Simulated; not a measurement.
# Vibrational modes of Ga₂O₃

Ga₂O₃ (space group C2/m, No. 12), a = 12.455 Å, b = 3.083 Å, c = 5.878 Å and β = 103.7°. The arrows show how the atoms move in three of the vibrations at the zone centre; half a period later all arrows turn round. Modes computed with PBE by linear response (a plane-wave cutoff of 420 eV and 8 × 8 × 4 k-points), at the computed lattice constants.

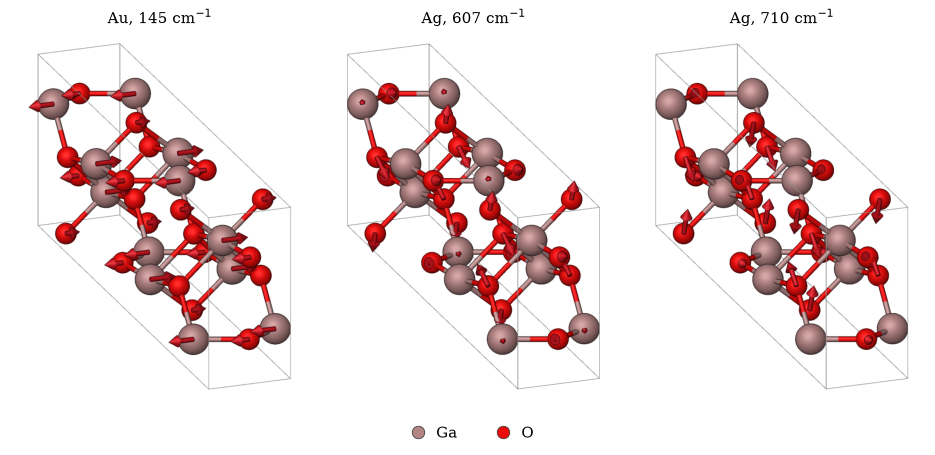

The Au mode at 145 cm⁻¹: Ga has 91 % of the kinetic energy. The Ag mode at 607 cm⁻¹: O has 92 % of the kinetic energy. The Ag mode at 710 cm⁻¹: O has 97 % of the kinetic energy.

Measured cost: 26 s on 1 × NVIDIA GB200 (shared by up to 2 runs) with 16 threads of Arm Neoverse V2, shared host (DFPT phonons, PBE, Ga2O3, 10 atoms, k-mesh 8×8×4, cutoff 420 eV).
